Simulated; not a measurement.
# Field-gradient calculation, with input and output: V$_{2}$O$_{5}$

The run: field-gradient calculation of V$_{2}$O$_{5}$ (Pmmn, 14 atoms in the cell). Method and program: DFT, PBE, plane waves, PAW, no spin polarisation.

The structure derives from an entry of the Crystallography Open Database. Figures and captions count atoms from 1; the log counts them from 0 in places.

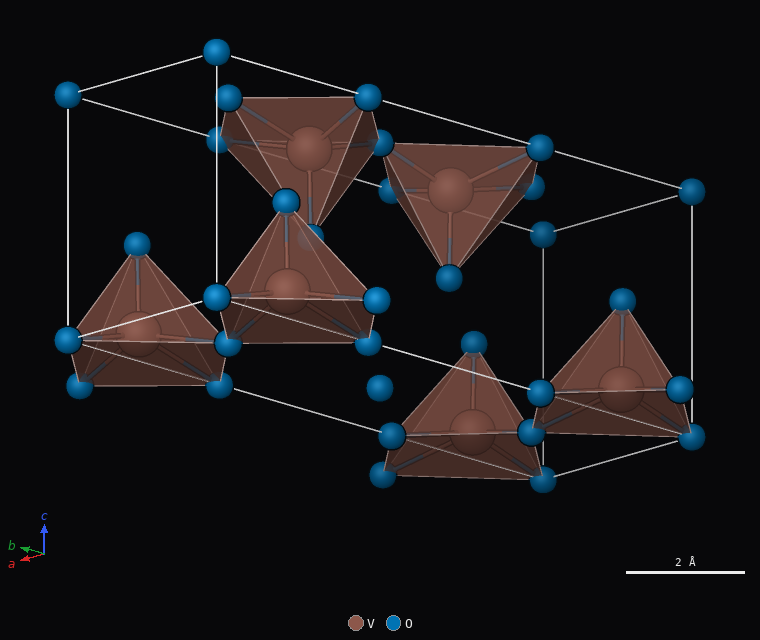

Figure 1. The structure as given in the input (polyhedral view of the cell of the calculation, seen at an oblique angle; polyhedra are completed across the faces of the cell).

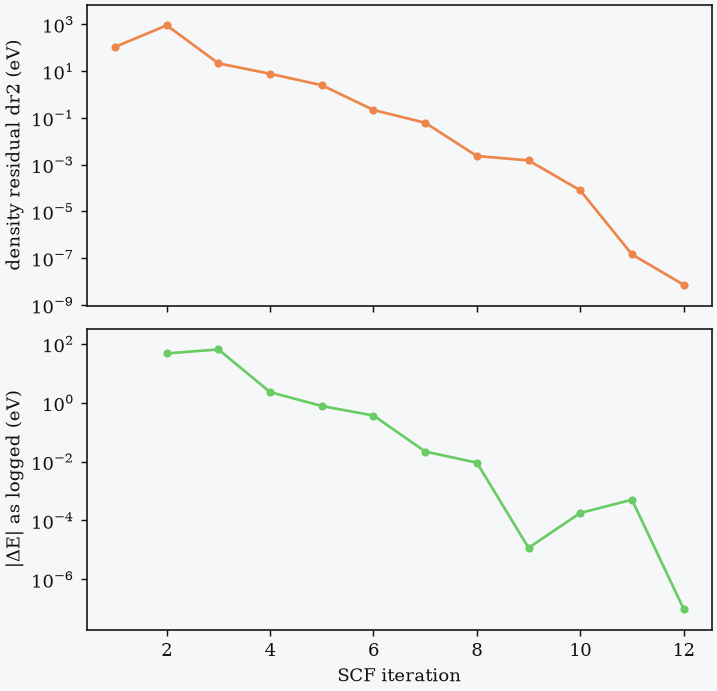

Figure 2. Convergence of the self-consistent field: density residual dr2 and size of the energy change against the SCF iteration. The residual comes down, with one marked jump up, by a factor of about 8, at step 2.

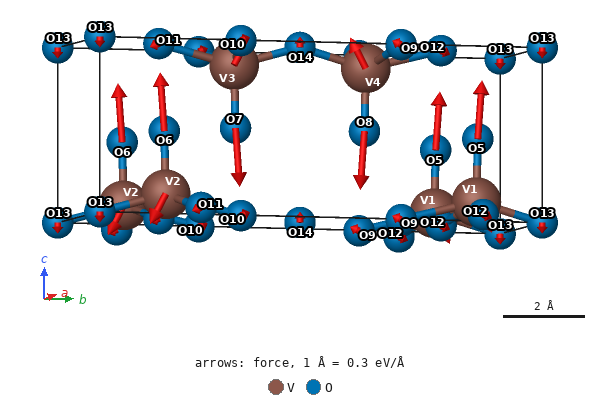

Figure 3. Forces on the atoms as red arrows (ball-and-stick view of the cell of the calculation, seen at an oblique angle; bonded neighbours outside the cell are drawn too; atoms are numbered from 1 in the order of the input). The largest act on O5, O6, O7, O8 (0.44 eV/Å); all 4 V atoms (0.26 eV/Å). The geometry is not a stationary point of this energy.

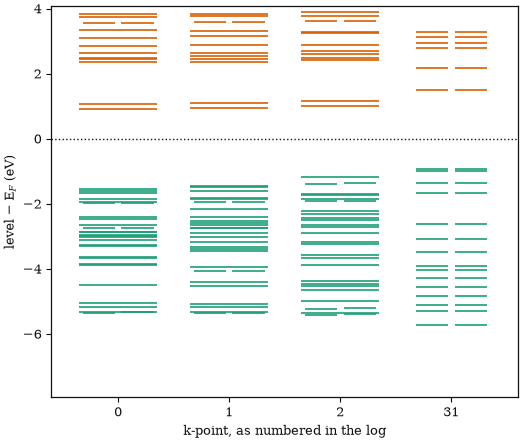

Figure 4. Kohn–Sham levels near the Fermi level (dotted) at the few k-points that the log prints; levels within 0.02 eV of each other stand side by side. Among these points the highest filled and lowest empty levels are 1.84 eV apart, which is the gap on the mesh.

The input and output of the run follow.

## Input file
```yaml
crystal:
  lattice:
    - [3.564, 0.0, 0.0]
    - [0.0, 11.512, 0.0]
    - [0.0, 0.0, 4.368]
  atoms:
    - { symbol: V, position: [0.0, 0.85118, 0.1083] }
    - { symbol: V, position: [0.0, 0.14882, 0.1083] }
    - { symbol: V, position: [0.5, 0.35118, 0.8917] }
    - { symbol: V, position: [0.5, 0.64882, 0.8917] }
    - { symbol: O, position: [0.0, 0.8543, 0.469] }
    - { symbol: O, position: [0.0, 0.1457, 0.469] }
    - { symbol: O, position: [0.5, 0.3543, 0.531] }
    - { symbol: O, position: [0.5, 0.6457, 0.531] }
    - { symbol: O, position: [0.0, 0.6811, 0.997] }
    - { symbol: O, position: [0.0, 0.3189, 0.997] }
    - { symbol: O, position: [0.5, 0.1811, 0.003] }
    - { symbol: O, position: [0.5, 0.8189, 0.003] }
    - { symbol: O, position: [0.0, 0.0, 0.999] }
    - { symbol: O, position: [0.5, 0.5, 0.001] }
kpoints:
  mp_grid: { grid: [7, 2, 6] }
scf:
  occupations: { method: fermi_dirac, width: 0.02 }
  mixing: { algorithm: anderson, beta: 0.7, ndim: 8 }
  lower_state_search: light
  initial_density: { chi_scale: 0.0 }
hamiltonian:
  xc: pbe
  pseudopotentials: { kind: paw }
output:
  forces: true
  stress: true
  populations: true
  efg:
    quadrupole_moments_barn: { V: -0.052, O: -0.02558 }
    contact_densities: true
```

Command:
```bash
dft run input.yaml --threads 4 --pin off --max-ram 8192MiB --backend cpu --events-out ev --progress --plain --runs-dir out
```

## What the program printed
```
Engine: dft, x86_64-unknown-linux-gnu
Pseudopotentials: kind: paw
Pseudopotential: V, paw, valence charge 13, recommended cutoff 420 eV (normal), V.paw
Pseudopotential: O, paw, valence charge 6, recommended cutoff 420 eV (normal), O.paw
Functional definition: PBE
  parameter kappa = 0.804
  parameter beta = 0.06672455060314922
  exchange = pbe_x(kappa = kappa, mu = beta*pi^2/3)
  correlation = pbe_c(beta = beta)
Crystal: 14 atoms, lattice volume = 179.214 Å³
Basis set: ecut = 420 eV, 3495 PW (Γ), exchange–correlation on 48×160×60 points (8 copies of the dense FFT grid, shifted against one another)
Bands: 70, of which v1, the nominal top of the filled ones, is band 56 counted from 1 (55 counted from 0)
Symmetry: 8 space group operations
Space group: Pmmn (ITA 59), of the structure as read, at distance tolerance 5.6e-5 Å
k-points: 32 of 84
Non-local potential: V, projectors of the file, l = 0: 3, l = 1: 2, l = 2: 3, l = 3: 1
Non-local potential: O, projectors of the file, l = 0: 2, l = 1: 2, l = 2: 1
PAW form: soft (Blöchl's): semilocal exchange-correlation on the pseudo side does not see the compensation charge
PAW one-centre angular grid: V, 590 points (default); XC on 64 Gauss nodes
PAW one-centre angular grid: O, 110 points (default); XC on 64 Gauss nodes
Initial density: superposition of atomic densities (chi_scale 0, normalization cell)
Initial wavefunctions: pseudopotential atomic-orbital guess
Functional: x = pbe(κ = 0.804, μ = 0.2195149727645171), c = pbe(β = 0.06672455060314922)
SCF iter   1: F=—  HF=-17352.075551 eV  |F-HF|=—  |Δ(HF+E_count)|=         —  Δρ=2.43e-1  dr2=1.07e2  ethr=3.10e-3  ⟨swp⟩=4.8  Hψ=7418  notcnv=0  defer=43
preconditioner: auto → Resta (q_TF=auto, 2.523 Å⁻¹)  ε∞=5.0  [insulator: Δε(μ)=5.602 eV  Ē_g=12.455 eV  σ=0.020 eV  W_gap=1.00  n_scr=48 (ndim 8)  ℏωp=24.8 eV  f_vac=0.075  D(μ)=0.00/eV (n_scr^D=0)  ε∞_Penn≈5.0]
SCF iter   2: F=—  HF=-17399.282742 eV  |F-HF|=—  |Δ(HF+E_count)|=    4.72e1  Δρ=6.73e-1  dr2=8.93e2  ethr=3.10e-3  ⟨swp⟩=4.2  Hψ=6263  notcnv=0  defer=300  κ⁻¹=1.0e0(r=1)
preconditioner: auto → LDOS  [metal: Δε(μ)=0.005 eV  Ē_g=8.573 eV  σ=0.020 eV  W_gap=0.06  n_scr=48 (ndim 8)  ℏωp=24.8 eV  f_vac=0.109  D(μ)=18.59/eV (n_scr^D=232)  β=0.7 kept]
SCF iter   3: F=—  HF=-17334.741704 eV  |F-HF|=—  |Δ(HF+E_count)|=    6.45e1  Δρ=1.07e-1  dr2=2.12e1  ethr=3.10e-3  ⟨swp⟩=4.0  Hψ=6144  notcnv=0  defer=166  κ⁻¹=1.1e-2(r=2)
SCF iter   4: F=—  HF=-17332.449616 eV  |F-HF|=—  |Δ(HF+E_count)|=    2.29e0  Δρ=5.88e-2  dr2=7.61e0  ethr=3.10e-3  ⟨swp⟩=2.8  Hψ=4423  notcnv=0  defer=222  κ⁻¹=2.7e-3(r=3)
SCF iter   5: F=—  HF=-17331.680091 eV  |F-HF|=—  |Δ(HF+E_count)|=   7.70e-1  Δρ=3.59e-2  dr2=2.47e0  ethr=3.10e-3  ⟨swp⟩=2.0  Hψ=3573  notcnv=0  defer=251  κ⁻¹=4.8e-4(r=4)
SCF iter   6: F=—  HF=-17331.313913 eV  |F-HF|=—  |Δ(HF+E_count)|=   3.66e-1  Δρ=1.01e-2  dr2=2.16e-1  ethr=2.21e-3  ⟨swp⟩=2.2  Hψ=3050  notcnv=0  defer=254  κ⁻¹=8.9e-5(r=5)
SCF iter   7: F=—  HF=-17331.291976 eV  |F-HF|=—  |Δ(HF+E_count)|=   2.19e-2  Δρ=5.44e-3  dr2=6.12e-2  ethr=1.93e-4  ⟨swp⟩=2.3  Hψ=2951  notcnv=0  defer=260  κ⁻¹=1.5e-5(r=6)
SCF iter   8: F=—  HF=-17331.282850 eV  |F-HF|=—  |Δ(HF+E_count)|=   9.13e-3  Δρ=1.16e-3  dr2=2.33e-3  ethr=5.46e-5  ⟨swp⟩=2.7  Hψ=3265  notcnv=0  defer=253  κ⁻¹=2.6e-6(r=7)
SCF iter   9: F=—  HF=-17331.282838 eV  |F-HF|=—  |Δ(HF+E_count)|=   1.17e-5  Δρ=8.51e-4  dr2=1.51e-3  ethr=2.08e-6  ⟨swp⟩=1.8  Hψ=2235  notcnv=0  defer=253  κ⁻¹=2.3e-7(r=7)
SCF iter  10: F=—  HF=-17331.282660 eV  |F-HF|=—  |Δ(HF+E_count)|=   1.79e-4  Δρ=2.03e-4  dr2=7.94e-5  ethr=1.35e-6  ⟨swp⟩=2.0  Hψ=2543  notcnv=0  defer=253  κ⁻¹=4.1e-7(r=7)
SCF iter  11: F=—  HF=-17331.283165 eV  |F-HF|=—  |Δ(HF+E_count)|=   5.05e-4  Δρ=1.35e-5  dr2=1.46e-7  ethr=7.09e-8  ⟨swp⟩=2.1  Hψ=2823  notcnv=0  defer=253  κ⁻¹=5.4e-8(r=7)
SCF iter  12: F=-17331.283165 eV  HF=-17331.283165 eV  |F-HF|=3.47e-9  |Δ(HF+E_count)|=   9.88e-8  Δρ=3.62e-6  dr2=7.33e-9  ethr=8.93e-11  ⟨swp⟩=10.6  Hψ=10021  notcnv=0
SCF 1 converged in 12 iterations: F = -17331.283165 eV  dr2 = 7.33e-9
  greatest PAW one-centre occupation: 1.000 electrons in one spin orbital (limit 2), on the V atom at site 3 (counted from 0), in its partial waves of l = 0
SCF converged after 12 iterations
Stability not checked: this state was not tested for a lower state beside it, because the mixer in use, unlike msr1, does not test its closes by its own steps (another_mixer; see scf.mixing.algorithm and scf.lower_state_search)
Free energy (F): -17331.283165 eV
Harris-Foulkes:  -17331.283165 eV  (|F-HF|=3.47e-9)
Internal energy: -17331.283165 eV  (E = F + TS)
E sigma→0 (E₀):  -17331.283165 eV
Fermi energy:    5.143516 eV
--- Per-component energies (eV) ---
  E_band       = -1417.552213
  E_kinetic    = 3088.575544
  E_local      = -11258.745351  (includes V_loc(G=0)·N_el)
  E_nonlocal   = 275.098969
  E_hartree    = 4599.784794
  E_xc         = -1255.266998
  E_vxc        = -1596.486715  (∫ρ·V_xc dr)
  E_paw        = -6017.119002  (= ΣΔE_a)
  E_vpaw       = -1125.585163  (= ΣTr[D̂ρ^β])
  E_aug_tail   = 0.025029  (compensation charges beyond the density's cutoff)
  E_ewald      = -6763.636150
  E_smearing   = -0.000000  (= −TS)
  E_closure    = 0.000000  (closes the sum)
  Σ components = -17331.283165   (vs F -17331.283165, Δ=0.00e0)
--- Forces (eV/Å), atoms counted from 1 ---
  atom   1  V      0.00000000     0.12288471    -0.22806557
  atom   2  V      0.00000000    -0.12288471    -0.22806557
  atom   3  V      0.00000000     0.12288471     0.22806557
  atom   4  V      0.00000000    -0.12288471     0.22806557
  atom   5  O      0.00000000     0.03317591     0.44059128
  atom   6  O      0.00000000    -0.03317591     0.44059128
  atom   7  O      0.00000000     0.03317591    -0.44059128
  atom   8  O      0.00000000    -0.03317591    -0.44059128
  atom   9  O      0.00000000    -0.07077894     0.02758668
  atom  10  O      0.00000000     0.07077894     0.02758668
  atom  11  O      0.00000000    -0.07077894    -0.02758668
  atom  12  O      0.00000000     0.07077894    -0.02758668
  atom  13  O      0.00000000     0.00000000    -0.07995593
  atom  14  O      0.00000000     0.00000000     0.07995593
  max |Σ_I F_I| component: 0.00e0 eV/Å
--- Stress (GPa, compression-positive) ---
        2.953240       0.000000       0.000000
        0.000000       3.930398       0.000000
        0.000000       0.000000       5.111443
  P = ⅓ Tr σ = 3.9984 GPa (39.984 kbar)
--- PAW observables at the nuclei: V_zz in 10²¹ V/m², potentials from the cell's mean, atoms counted from 1 ---
  atom   1  V  V_zz =    -0.747994   η = 0.2700   by run symmetry: allowed   C_q = +0.9405 MHz
            electrostatic potential = -2685.237832 V   contact ρ = 66018.032283 e/Å³
  atom   2  V  V_zz =    -0.747994   η = 0.2700   by run symmetry: allowed   C_q = +0.9405 MHz
            electrostatic potential = -2685.237832 V   contact ρ = 66018.032283 e/Å³
  atom   3  V  V_zz =    -0.747994   η = 0.2700   by run symmetry: allowed   C_q = +0.9405 MHz
            electrostatic potential = -2685.237832 V   contact ρ = 66018.032283 e/Å³
  atom   4  V  V_zz =    -0.747994   η = 0.2700   by run symmetry: allowed   C_q = +0.9405 MHz
            electrostatic potential = -2685.237832 V   contact ρ = 66018.032283 e/Å³
  atom   5  O  V_zz =    -1.233126   η = 0.7148   by run symmetry: allowed   C_q = +0.7627 MHz
            electrostatic potential = -620.070225 V   contact ρ = 2162.292955 e/Å³
  atom   6  O  V_zz =    -1.233126   η = 0.7148   by run symmetry: allowed   C_q = +0.7627 MHz
            electrostatic potential = -620.070225 V   contact ρ = 2162.292955 e/Å³
  atom   7  O  V_zz =    -1.233126   η = 0.7148   by run symmetry: allowed   C_q = +0.7627 MHz
            electrostatic potential = -620.070225 V   contact ρ = 2162.292955 e/Å³
  atom   8  O  V_zz =    -1.233126   η = 0.7148   by run symmetry: allowed   C_q = +0.7627 MHz
            electrostatic potential = -620.070225 V   contact ρ = 2162.292955 e/Å³
  atom   9  O  V_zz =    -5.152515   η = 0.6838   by run symmetry: allowed   C_q = +3.1869 MHz
            electrostatic potential = -620.032752 V   contact ρ = 2157.355200 e/Å³
  atom  10  O  V_zz =    -5.152515   η = 0.6838   by run symmetry: allowed   C_q = +3.1869 MHz
            electrostatic potential = -620.032752 V   contact ρ = 2157.355200 e/Å³
  atom  11  O  V_zz =    -5.152515   η = 0.6838   by run symmetry: allowed   C_q = +3.1869 MHz
            electrostatic potential = -620.032752 V   contact ρ = 2157.355200 e/Å³
  atom  12  O  V_zz =    -5.152515   η = 0.6838   by run symmetry: allowed   C_q = +3.1869 MHz
            electrostatic potential = -620.032752 V   contact ρ = 2157.355200 e/Å³
  atom  13  O  V_zz =    -6.068872   η = 0.0262   by run symmetry: allowed   C_q = +3.7537 MHz
            electrostatic potential = -620.134099 V   contact ρ = 2158.724525 e/Å³
  atom  14  O  V_zz =    -6.068872   η = 0.0262   by run symmetry: allowed   C_q = +3.7537 MHz
            electrostatic potential = -620.134099 V   contact ρ = 2158.724525 e/Å³
--- Band table (eV; the first three rows and the last of 32) ---
  k-point 0: bands = ["-59.7393", "-59.7375", "-59.7261", "-59.7243", "-33.7819", "-33.7795", "-33.7729", "-33.7682", "-33.6757", "-33.6228", "-33.5848", "-33.5655", "-33.5629", "-33.5335", "-33.5235", "-33.5209", "-13.4240", "-13.2922", "-12.3100", "-12.2311", "-12.1327", "-12.0242", "-11.7026", "-11.6884", "-11.5482", "-11.5108", "-0.2107", "-0.1962", "-0.1774", "-0.0268", "0.1063", "0.6458", "1.2596", "1.2918", "1.4828", "1.5107", "1.8414", "1.8898", "2.0316", "2.1290", "2.1578", "2.1955", "2.2613", "2.2913", "2.3849", "2.3878", "2.4851", "2.6819", "2.7303", "3.1632", "3.1669", "3.1888", "3.3001", "3.4658", "3.5393", "3.6121", "6.0461", "6.1966", "7.4902", "7.5803", "7.6279", "7.7674", "7.9867", "8.2375", "8.4760", "8.7020", "8.7150", "8.8910", "8.9748", "9.2684"]
  k-point 1: bands = ["-59.7393", "-59.7375", "-59.7261", "-59.7243", "-33.7828", "-33.7803", "-33.7743", "-33.7695", "-33.6755", "-33.6226", "-33.5848", "-33.5654", "-33.5628", "-33.5335", "-33.5235", "-33.5209", "-13.3967", "-13.2688", "-12.2842", "-12.2201", "-12.1291", "-12.0158", "-11.6932", "-11.6912", "-11.5238", "-11.5060", "-0.2277", "-0.2134", "-0.1915", "-0.0433", "0.0666", "0.6061", "0.7496", "1.0676", "1.0733", "1.1888", "1.6910", "1.7504", "1.8281", "1.9842", "2.1326", "2.2608", "2.3907", "2.4114", "2.5039", "2.5631", "2.6116", "2.7318", "2.9860", "3.1859", "3.1993", "3.2978", "3.3303", "3.5342", "3.6624", "3.6843", "6.0755", "6.2331", "7.5072", "7.5981", "7.6758", "7.7914", "8.0089", "8.3154", "8.4550", "8.7177", "8.7285", "8.9036", "8.9914", "9.3716"]
  k-point 2: bands = ["-59.7393", "-59.7375", "-59.7261", "-59.7243", "-33.7844", "-33.7820", "-33.7771", "-33.7722", "-33.6752", "-33.6223", "-33.5847", "-33.5652", "-33.5626", "-33.5335", "-33.5235", "-33.5209", "-13.3416", "-13.2219", "-12.2359", "-12.1998", "-12.1190", "-11.9971", "-11.6975", "-11.6735", "-11.4957", "-11.4722", "-0.2612", "-0.2469", "-0.2250", "-0.0795", "-0.0704", "0.1570", "0.4939", "0.6254", "0.6818", "0.7643", "1.2711", "1.4904", "1.5603", "1.9053", "1.9608", "2.2375", "2.4360", "2.4905", "2.6534", "2.7051", "2.8164", "2.9261", "3.2161", "3.2194", "3.2846", "3.4041", "3.4348", "3.7664", "3.7809", "3.9739", "6.1384", "6.3015", "7.5478", "7.6249", "7.7434", "7.8538", "8.0176", "8.4010", "8.4359", "8.7516", "8.7592", "8.9290", "9.0263", "9.4215"]
  k-point 31: bands = ["-59.7316", "-59.7316", "-59.7281", "-59.7281", "-33.7772", "-33.7772", "-33.7736", "-33.7736", "-33.6652", "-33.6652", "-33.6380", "-33.6380", "-33.5630", "-33.5630", "-33.5395", "-33.5395", "-12.4632", "-12.4632", "-12.1759", "-12.1759", "-11.9381", "-11.9381", "-11.5603", "-11.5603", "-11.4972", "-11.4972", "-0.5868", "-0.5868", "-0.1471", "-0.1471", "0.0345", "0.0345", "0.3169", "0.3169", "0.5756", "0.5756", "0.8548", "0.8548", "1.0963", "1.0963", "1.2379", "1.2379", "1.6635", "1.6635", "2.0463", "2.0463", "2.5179", "2.5179", "3.4620", "3.4620", "3.7836", "3.7836", "4.1473", "4.1473", "4.2039", "4.2039", "6.6345", "6.6345", "7.3297", "7.3297", "7.9384", "7.9384", "8.0699", "8.0699", "8.2580", "8.2580", "8.4260", "8.4260", "9.5090", "9.5090"]
--- Löwdin populations: 14 sites ---
  site symbol       q [e]
     0      V     11.6023
     1      V     11.6023
     2      V     11.6023
     3      V     11.6023
     4      O      6.3588
     5      O      6.3588
     6      O      6.3588
     7      O      6.3588
     8      O      6.6678
     9      O      6.6678
    10      O      6.6678
    11      O      6.6678
    12      O      6.5515
    13      O      6.5515
  spilling = 0.003405 (of n_electrons = 112.000000)
```

## File populations.tsv
```
# site	symbol	l	j	q
# orbitals = lowdin
# n_electrons = 112.000000
# spilling = 0.003405
0	V	0_3S	-	1.988568
0	V	0_4S	-	0.357616
0	V	1_3P	-	5.969082
0	V	2_3D	-	3.287084
1	V	0_3S	-	1.988568
1	V	0_4S	-	0.357616
1	V	1_3P	-	5.969082
1	V	2_3D	-	3.287084
2	V	0_3S	-	1.988568
2	V	0_4S	-	0.357616
2	V	1_3P	-	5.969082
2	V	2_3D	-	3.287084
3	V	0_3S	-	1.988568
3	V	0_4S	-	0.357616
3	V	1_3P	-	5.969082
3	V	2_3D	-	3.287084
4	O	0_2S	-	1.846419
4	O	1_2P	-	4.512348
5	O	0_2S	-	1.846419
5	O	1_2P	-	4.512348
6	O	0_2S	-	1.846419
6	O	1_2P	-	4.512348
7	O	0_2S	-	1.846419
7	O	1_2P	-	4.512348
8	O	0_2S	-	1.770299
8	O	1_2P	-	4.897499
9	O	0_2S	-	1.770299
9	O	1_2P	-	4.897499
10	O	0_2S	-	1.770299
10	O	1_2P	-	4.897499
11	O	0_2S	-	1.770299
11	O	1_2P	-	4.897499
12	O	0_2S	-	1.780492
12	O	1_2P	-	4.771017
13	O	0_2S	-	1.780492
13	O	1_2P	-	4.771017
```

## Summary

```csv
quantity,value
outcome,converged
space group (tolerance 0.01 Å),Pmmn (59)
electrons treated,112
free energy,−17331.2832 eV
Fermi energy,5.144 eV
gap on the k-point mesh,1.83 eV
pressure,4.00 GPa
field gradient V_zz (10²¹ V/m²),"V −0.75, V −0.75, V −0.75, V −0.75, O −1.23, O −1.23, O −1.23, O −1.23 (the first 8 of 14 sites)"
largest force (length of the vector),0.442 eV/Å
hardware,"4 threads of Intel Xeon @ 2.50GHz (Skylake/Cascade Lake), 64 GiB of memory available, shared host"
wall time,11 s (CPU time 40 s)
peak memory,0.82 GiB
```

## Remarks

Settings chosen away from the usual ones: scf.mixing.algorithm = "anderson", scf.mixing.beta = 0.7, scf.mixing.ndim = 8, scf.lower_state_search = "light", scf.initial_density.chi_scale = 0.0.
